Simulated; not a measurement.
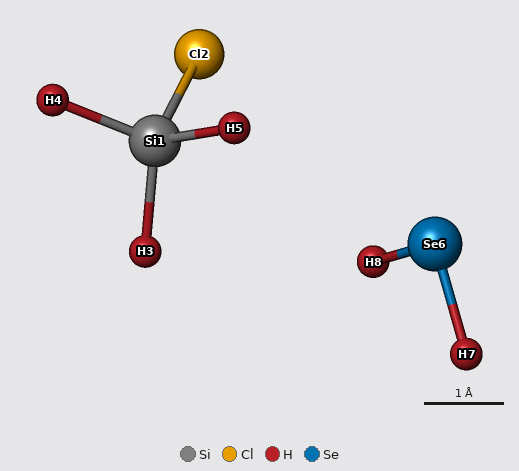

*The structure as given in the input (ball-and-stick view, seen at a tilt; atoms are numbered from 1 in the order of the input).*

**Run report: SiH$_{5}$SeCl, single-point calculation**

SiH$_{5}$SeCl, computed with RKS B3LYP-D4/def2-TZVPPD.

The geometry: rigid move from PBE0-D4/def2-TZVP.

## The input
```yaml
crystal:
  periodic: [false, false, false]
  atoms:
    - {symbol: Si, position_ang: [-0.033843, -0.068797, -1.558989]}
    - {symbol: Cl, position_ang: [1.580844, 1.029755, -0.903458]}
    - {symbol: H, position_ang: [-0.037368, -1.372564, -0.860328]}
    - {symbol: H, position_ang: [0.132245, -0.267603, -3.018258]}
    - {symbol: H, position_ang: [-1.271399, 0.691435, -1.280915]}
    - {symbol: Se, position_ang: [-0.368010, 0.559973, 2.429711]}
    - {symbol: H, position_ang: [-0.946372, -0.425687, 3.350956]}
    - {symbol: H, position_ang: [0.915785, -0.147546, 2.419897]}
basis:
  gaussian: {orbitals: "def2-TZVPPD.json"}
hamiltonian: {xc: {name: B3LYP}, dispersion: d4}
```

Launched with:
```bash
dft run in.yaml --threads 4 --pin off --events-out ev --progress --plain --max-ram 9574MiB
```

## What the program printed
```
Functional definition: B3LYP
  name "B3LYP"
  cite "Stephens, Devlin, Chabalowski & Frisch, J. Phys. Chem. 98, 11623 (1994) doi:10.1021/j100096a001"
  cite "Becke, Phys. Rev. A 38, 3098 (1988) doi:10.1103/PhysRevA.38.3098"
  cite "Lee, Yang & Parr, Phys. Rev. B 37, 785 (1988) doi:10.1103/PhysRevB.37.785"
  cite "Vosko, Wilk & Nusair, Can. J. Phys. 58, 1200 (1980) doi:10.1139/p80-159"
  parameter a0 = 0.2
  parameter ax = 0.72
  parameter ac = 0.81
  exchange = (1 - a0 - ax)*slater_x + ax*b88_x + a0*exact_x
  correlation = (1 - ac)*vwn_rpa_c + ac*lyp_c
1388 factors; their error is unknown
mean field evaluation 1: about -85834.3705 eV, gradient 1.6e1 eV
mean field evaluation 2: about -85834.8290 eV, gradient 1.0e1 eV
mean field evaluation 4: about -85835.0669 eV, gradient 4.7e-1 eV
mean field evaluation 8: about -85835.3314 eV, gradient 3.5e-1 eV
mean field -85835.33154598 eV, -3154.3902530375 hartree, gradient 7.3e-5 eV, S^2 0.000000; 0 other end points of the search recorded, 0 dependent functions left out
reference -85835.33187476 eV, -3154.3902651200 hartree; 35, 35 occupied and 206, 206 virtual orbitals, 1388 factors
Total energy: -85835.58082460 eV, -3154.3994138576 hartree
```

## Results in brief

```csv
quantity,value
outcome,converged
total energy,−85835.5808 eV
mean-field energy,−85835.3319 eV
dispersion energy,−0.2489 eV
SCF solution under orbital rotations,stable
hardware,"4 threads of AMD EPYC, 15 GiB of memory available, shared host"
wall time,1.3 s (CPU time 4.6 s)
peak memory,0.55 GiB
```
